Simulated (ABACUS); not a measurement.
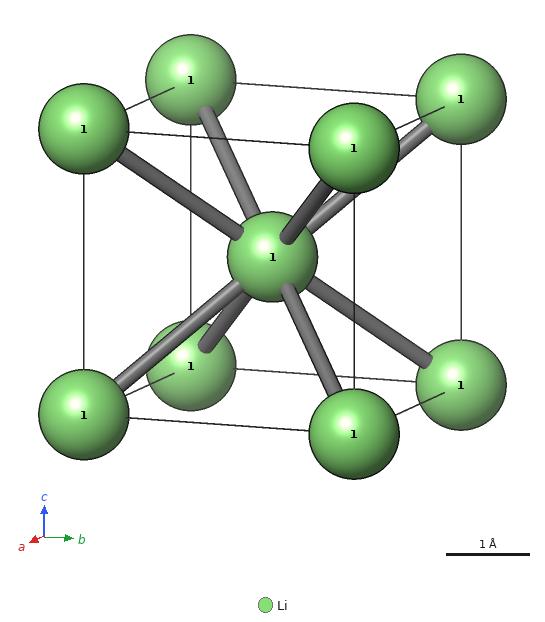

The structure as given in the input (ball-and-stick view of the cell 2 times as large as that of the calculation, set on its symmetry axes, seen slightly off an axis; atoms are numbered from 1 in the order of the input). Near neighbours in the crystal (not all of them lie inside the picture): Li has 8 Li at 3.04 Å.

Band-structure run, with input and output: Li

Li (Im-3m, 1 atom in the cell), computed with Kohn-Sham DFT of a periodic cell, WC, unnamed-code NC PBE, no spin polarisation (ABACUS 3.10.1).

The structure derives from an entry of the Crystallography Open Database. It belongs to a series of runs on one base structure; here: bands on the converged density.

## The input
```
INPUT_PARAMETERS
suffix              Li
calculation         nscf
basis_type          pw
pseudo_dir          ./
symmetry            -1
dft_functional      wc
ecutwfc             76.0
pseudo_rcut         7
nspin               1
nbands              12
ks_solver           dav
smearing_method     fd
smearing_sigma      0.00367493
scf_thr             1e-08
scf_nmax            100
mixing_type         broyden
mixing_beta         0.7
init_chg            file
pw_diag_thr         1e-07
out_band            1
kpar                4
```

## File STRU
```
ATOMIC_SPECIES
Li 6.9400 Li.upf

LATTICE_CONSTANT
1.8897261246

LATTICE_VECTORS
-1.7546500000 1.7546500000 1.7546500000
1.7546500000 -1.7546500000 1.7546500000
1.7546500000 1.7546500000 -1.7546500000

ATOMIC_POSITIONS
Direct

Li
0.0
1
0.0000000000 0.0000000000 0.0000000000 1 1 1
```

## File KPT
```
K_POINTS
8
Line
0.00000000 0.00000000 0.00000000 10 // G
0.50000000 -0.50000000 0.50000000 10 // H
0.00000000 0.00000000 0.50000000 10 // N
0.00000000 0.00000000 0.00000000 10 // G
0.25000000 0.25000000 0.25000000 10 // P
0.50000000 -0.50000000 0.50000000 1 // H
0.25000000 0.25000000 0.25000000 10 // P
0.00000000 0.00000000 0.50000000 1 // N
```

Machine: 4 threads of Intel Xeon @ 2.50GHz (Skylake/Cascade Lake), 64 GiB of memory available, shared host.

Launched with:
```bash
OMP_NUM_THREADS=1 mpirun -np 4 abacus > log
```

## Log
```
ABACUS v3.10.1

               Atomic-orbital Based Ab-initio Computation at UStc

 ------------------------------------------------------------------------------------

 READING GENERAL INFORMATION
                           global_out_dir = OUT.Li/
                           global_in_card = INPUT
                               pseudo_dir = ./
                              orbital_dir =
                                    DSIZE = 4
                                    GSIZE = 1

 READING UNITCELL INFORMATION
                                    ntype = 1
                  lattice constant (Bohr) = 1.88973
              lattice constant (Angstrom) = 1

 READING ATOM TYPE 1
                               atom label = Li
                      L=0, number of zeta = 1
                      L=1, number of zeta = 1
                      L=2, number of zeta = 1
             number of atom for this type = 1

                        TOTAL ATOM NUMBER = 1
DIRECT COORDINATES
    atom                   x                   y                   z     mag                  vx                  vy                  vz
taud_Li1            0.0000000000        0.0000000000        0.0000000000  0.0000        0.0000000000        0.0000000000        0.0000000000

                          Volume (Bohr^3) = 145.824
                             Volume (A^3) = 21.6088

 Lattice vectors: (Cartesian coordinate: in unit of a_0)
             -1.75465            +1.75465            +1.75465
             +1.75465            -1.75465            +1.75465
             +1.75465            +1.75465            -1.75465
 Reciprocal vectors: (Cartesian coordinate: in unit of 2 pi/a_0)
                   +0           +0.284957           +0.284957
            +0.284957                  +0           +0.284957
            +0.284957           +0.284957                  +0
 The esolver type has been set to : ksdft_pw

                PAO radial cut off (Bohr) = 7

 Read in pseudopotential file is Li.upf
                     pseudopotential type = NC
          exchange-correlation functional = PBE
                 nonlocal core correction = 0
                        valence electrons = 3
                                     lmax = 1
                           number of zeta = 2
                     number of projectors = 4
                           L of projector = 0
                           L of projector = 0
                           L of projector = 1
                           L of projector = 1
 XC functional updated to : wc
          exchange-correlation functional = WC
     initial pseudo atomic orbital number = 2

 SETUP THE ELECTRONS NUMBER
            electron number of element Li = 3
      total electron number of element Li = 3
            AUTOSET number of electrons:  = 3
                           occupied bands = 2
                                   NBANDS = 12
                                   NLOCAL = 9

%%%%%%%%%%%%%%%%%%%%%%%%%%%%%%%%%%%%%%%%%%%%%%%%%%%%%%%%%%%%%%%%%%%%%%%%%%%%%%%%%%%%%%%%%%%%%%%%%%%%%%%%%%
 Warning: the number of valence electrons in pseudopotential > 1 for Li: [He] 2s1
 Pseudopotentials with additional electrons can yield (more) accurate outcomes, but may be less efficient.
 If you're confident that your chosen pseudopotential is appropriate, you can safely ignore this warning.
%%%%%%%%%%%%%%%%%%%%%%%%%%%%%%%%%%%%%%%%%%%%%%%%%%%%%%%%%%%%%%%%%%%%%%%%%%%%%%%%%%%%%%%%%%%%%%%%%%%%%%%%%%

 SETUP THE PLANE WAVE BASIS
 energy cutoff for charge/potential (unit:Ry) = 304
            fft grid for charge/potential = [ 32, 32, 32 ]
                        fft grid division = [ 1, 1, 1 ]
        big fft grid for charge/potential = [ 32, 32, 32 ]
                                     nbxx = 32768
                                     nrxx = 32768

 SETUP PLANE WAVES FOR CHARGE/POTENTIAL
                    number of plane waves = 13067
                         number of sticks = 749

 PARALLEL PW FOR CHARGE/POTENTIAL
     PROC   COLUMNS(POT)             PW
        1            749          13067
 --------------- sum -------------------
        1            749          13067
                            number of |g| = 158
                                  max |g| = 27.4458
                                  min |g| = 0

----------- Double Check Mixing Parameters Begin ------------
mixing_type: broyden
mixing_beta: 0.7
mixing_gg0: 1
mixing_gg0_min: 0.1
mixing_ndim: 8
----------- Double Check Mixing Parameters End ------------

 SETUP K-POINTS
                                    nspin = 1
                                   nkstot = 62
K-POINTS DIRECT COORDINATES
 KPOINTS    DIRECT_X    DIRECT_Y    DIRECT_Z  WEIGHT
       1  0.00000000  0.00000000  0.00000000  1.0000
       2  0.05000000 -0.05000000  0.05000000  1.0000
       3  0.10000000 -0.10000000  0.10000000  1.0000
       4  0.15000000 -0.15000000  0.15000000  1.0000
       5  0.20000000 -0.20000000  0.20000000  1.0000
       6  0.25000000 -0.25000000  0.25000000  1.0000
       7  0.30000000 -0.30000000  0.30000000  1.0000
       8  0.35000000 -0.35000000  0.35000000  1.0000
       9  0.40000000 -0.40000000  0.40000000  1.0000
      10  0.45000000 -0.45000000  0.45000000  1.0000
      11  0.50000000 -0.50000000  0.50000000  1.0000
      12  0.45000000 -0.45000000  0.50000000  1.0000
      13  0.40000000 -0.40000000  0.50000000  1.0000
      14  0.35000000 -0.35000000  0.50000000  1.0000
      15  0.30000000 -0.30000000  0.50000000  1.0000
      16  0.25000000 -0.25000000  0.50000000  1.0000
      17  0.20000000 -0.20000000  0.50000000  1.0000
      18  0.15000000 -0.15000000  0.50000000  1.0000
      19  0.10000000 -0.10000000  0.50000000  1.0000
      20  0.05000000 -0.05000000  0.50000000  1.0000
      21  0.00000000  0.00000000  0.50000000  1.0000
      22  0.00000000  0.00000000  0.45000000  1.0000
      23  0.00000000  0.00000000  0.40000000  1.0000
      24  0.00000000  0.00000000  0.35000000  1.0000
      25  0.00000000  0.00000000  0.30000000  1.0000
      26  0.00000000  0.00000000  0.25000000  1.0000
      27  0.00000000  0.00000000  0.20000000  1.0000
      28  0.00000000  0.00000000  0.15000000  1.0000
      29  0.00000000  0.00000000  0.10000000  1.0000
      30  0.00000000  0.00000000  0.05000000  1.0000
[... 32 further k points ...]

           k-point number in this process = 16
       minimum distributed K point number = 15

[... K-POINTS CARTESIAN COORDINATES: 16 rows ...]

[... K-POINTS DIRECT COORDINATES: 16 rows ...]

 SETUP PLANE WAVES FOR WAVE FUNCTIONS
     energy cutoff for wavefunc (unit:Ry) = 76
              fft grid for wave functions = [ 32, 32, 32 ]
                    number of plane waves = 2243
                         number of sticks = 229

 PARALLEL PW FOR WAVE FUNCTIONS
     PROC   COLUMNS(POT)             PW
        1            229           2243
 --------------- sum -------------------
        1            229           2243

 SETUP NONLOCAL PSEUDOPOTENTIALS IN PLANE WAVE BASIS
 Li non-local projectors:
 projector 1 L=0
 projector 2 L=0
 projector 3 L=1
 projector 4 L=1
      TOTAL NUMBER OF NONLOCAL PROJECTORS = 8

 Init Non-Local PseudoPotential table :
 Init Non-Local-Pseudopotential done.

                                     npwx = 1656

 Make real space PAO into reciprocal space.
       max mesh points in Pseudopotential = 701
     dq(describe PAO in reciprocal space) = 0.01
                                    max q = 1050

 number of pseudo atomic orbitals for Li is 2
WARNING: norm of atomic wavefunction # 2 of atomic type Li is 0.972901, renormalized

 -------------------------------------------
 NONSELF-CONSISTENT
 -------------------------------------------
                                 init_chg = file
 try to read charge from file
 Read in the charge density: OUT.Li//Li-CHARGE-DENSITY.restart

 PW ALGORITHM --------------- ION=   1  ELEC=   1--------------------------------
 k(1/62) Iter steps (avg)=13 threshold=1e-07
 k(2/62) Iter steps (avg)=13 threshold=1e-07
 k(3/62) Iter steps (avg)=14 threshold=1e-07
 k(4/62) Iter steps (avg)=15 threshold=1e-07
 k(5/62) Iter steps (avg)=15 threshold=1e-07
 k(6/62) Iter steps (avg)=21 threshold=1e-07
 k(7/62) Iter steps (avg)=14 threshold=1e-07
 k(8/62) Iter steps (avg)=17 threshold=1e-07
 k(9/62) Iter steps (avg)=15 threshold=1e-07
 k(10/62) Iter steps (avg)=14 threshold=1e-07
 k(11/62) Iter steps (avg)=14 threshold=1e-07
 k(12/62) Iter steps (avg)=15 threshold=1e-07
 k(13/62) Iter steps (avg)=14 threshold=1e-07
 k(14/62) Iter steps (avg)=15 threshold=1e-07
 k(15/62) Iter steps (avg)=14 threshold=1e-07
 k(16/62) Iter steps (avg)=16 threshold=1e-07
[... levels at 16 k points of this process ...]

 Density error is 0.00000000000
                          Error Threshold = 1.00000000000e-07
----------------------------------------------------------
     Energy           Rydberg                 eV
----------------------------------------------------------
 E_KohnSham     -14.4319916973       -196.3573205715
 E_KS(sigma->0) -14.4319229505       -196.3563852231
 E_Harris       -14.4319916973       -196.3573205715
 E_band         -6.7572116143        -91.9365805466
 E_one_elec     -9.8867479241        -134.5161064581
 E_Hartree      3.7010222920         50.3549915960
 E_xc           -3.3071964027        -44.9967154815
 E_Ewald        -4.9389321688        -67.1976195312
 E_entropy(-TS) -0.0001374936        -0.0018706967
 E_descf        0.0000000000         0.0000000000
 E_exx          0.0000000000         0.0000000000
 E_Fermi        0.1047391696         1.4250495102
----------------------------------------------------------

 charge density convergence is achieved
 final etot is -196.35732057 eV
 EFERMI = 1.4250495102 eV

 STATE ENERGY(eV) AND OCCUPATIONS    NSPIN == 1
 1/16 kpoint (Cartesian) = 0.0000 0.0000 0.0000 (1601 pws)
       1       -45.5616      0.0322581
       2       -2.72365      0.0322581
       3        14.9064        0.00000
       4        14.9064        0.00000
       5        14.9064        0.00000
       6        19.3493        0.00000
       7        19.3493        0.00000
       8        19.3493        0.00000
       9        20.2874        0.00000
      10        20.2874        0.00000
      11        20.6020        0.00000
      12        20.6020        0.00000

 2/16 kpoint (Cartesian) = 0.0000 0.028496 0.0000 (1601 pws)
       1       -45.5609      0.0322581
       2       -2.63065      0.0322581
       3        14.3902        0.00000
       4        14.3902        0.00000
       5        14.6734        0.00000
       6        18.1216        0.00000
       7        18.7463        0.00000
       8        18.7463        0.00000
       9        19.4712        0.00000
      10        20.7570        0.00000
      11        22.0811        0.00000
      12        22.0811        0.00000

 3/16 kpoint (Cartesian) = 0.0000 0.056991 0.0000 (1605 pws)
       1       -45.5587      0.0322581
       2       -2.35081      0.0322581
       3        13.1308        0.00000
       4        13.1308        0.00000
       5        14.1645        0.00000
       6        16.0499        0.00000
       7        18.6164        0.00000
       8        18.6164        0.00000
       9        19.8368        0.00000
      10        21.9532        0.00000
      11        24.5492        0.00000
      12        24.5492        0.00000

 4/16 kpoint (Cartesian) = 0.0000 0.085487 0.0000 (1609 pws)
       1       -45.5555      0.0322581
       2       -1.88174      0.0322581
       3        11.6590        0.00000
       4        11.6590        0.00000
       5        13.6404        0.00000
       6        14.2204        0.00000
       7        19.0209        0.00000
       8        19.0209        0.00000
       9        20.4462        0.00000
      10        23.5109        0.00000
      11        27.1315        0.00000
      12        27.4112        0.00000

 5/16 kpoint (Cartesian) = 0.0000 0.11398 0.0000 (1637 pws)
       1       -45.5517      0.0322581
       2       -1.21979      0.0322581
       3        10.2545    6.56235e-79
       4        10.2545    6.56235e-79
       5        12.6343        0.00000
       6        13.2210        0.00000
       7        19.7726        0.00000
       8        19.7726        0.00000
       9        21.2991        0.00000
      10        23.7662        0.00000
      11        25.7482        0.00000
      12        30.5672        0.00000

 6/16 kpoint (Cartesian) = 0.0000 0.14248 0.0000 (1625 pws)
       1       -45.5476      0.0322581
       2      -0.360676      0.0322581
       3        9.01667    3.70379e-68
       4        9.01667    3.70379e-68
       5        11.2921    6.37944e-88
       6        12.9295        0.00000
       7        20.8031        0.00000
       8        20.8031        0.00000
       9        20.9148        0.00000
      10        22.3956        0.00000
      11        27.1985        0.00000
      12        33.9680        0.00000

[... levels at 10 further k points ...]

 --------------------------------------------
 !FINAL_ETOT_IS -196.3573205714659 eV
 --------------------------------------------

 Output bands in file: OUT.Li/BANDS_1.dat
```

## Standard output
```
ABACUS v3.10.1

               Atomic-orbital Based Ab-initio Computation at UStc

 dft_functional readin is: wc
 dft_functional in pseudopot file is: PBE
 Please make sure this is what you need

%%%%%%%%%%%%%%%%%%%%%%%%%%%%%%%%%%%%%%%%%%%%%%%%%%%%%%%%%%%%%%%%%%%%%%%%%%%%%%%%%%%%%%%%%%%%%%%%%%%%%%%%%
 Warning: the number of valence electrons in pseudopotential > 1 for Li: [He] 2s1
 Pseudopotentials with additional electrons can yield (more) accurate outcomes, but may be less efficient.
 If you're confident that your chosen pseudopotential is appropriate, you can safely ignore this warning.
%%%%%%%%%%%%%%%%%%%%%%%%%%%%%%%%%%%%%%%%%%%%%%%%%%%%%%%%%%%%%%%%%%%%%%%%%%%%%%%%%%%%%%%%%%%%%%%%%%%%%%%%%

 UNIFORM GRID DIM        : 32 * 32 * 32
 UNIFORM GRID DIM(BIG)   : 32 * 32 * 32
 ---------------------------------------------------------
 ---------------------------------------------------------
 SPIN    KPOINTS         PROCESSORS  THREADS
 1       62              4           4
 ---------------------------------------------------------
 Use plane wave basis
 ---------------------------------------------------------
 ELEMENT NATOM       XC
 Li      1
 ---------------------------------------------------------
 Initial plane wave basis and FFT box
 ---------------------------------------------------------
 -------------------------------------------
 NONSELF-CONSISTENT :
 -------------------------------------------
 START CHARGE      : file
 ITER       ETOT/eV          EDIFF/eV         DRHO     TIME/s
 DA1     -1.96357321e+02   0.00000000e+00   0.0000e+00   2.04
```

## Summary

```json
{"quantity": "outcome", "value": "converged"}
{"quantity": "space group (tolerance 0.01 Å)", "value": "Im-3m (229)"}
{"quantity": "electrons treated", "value": "3"}
{"quantity": "Fermi energy of the self-consistent step", "value": "0.754 eV"}
{"quantity": "wall time", "value": "2.4 s (CPU time 9.3 s)"}
{"quantity": "peak memory", "value": "0.36 GiB"}
```
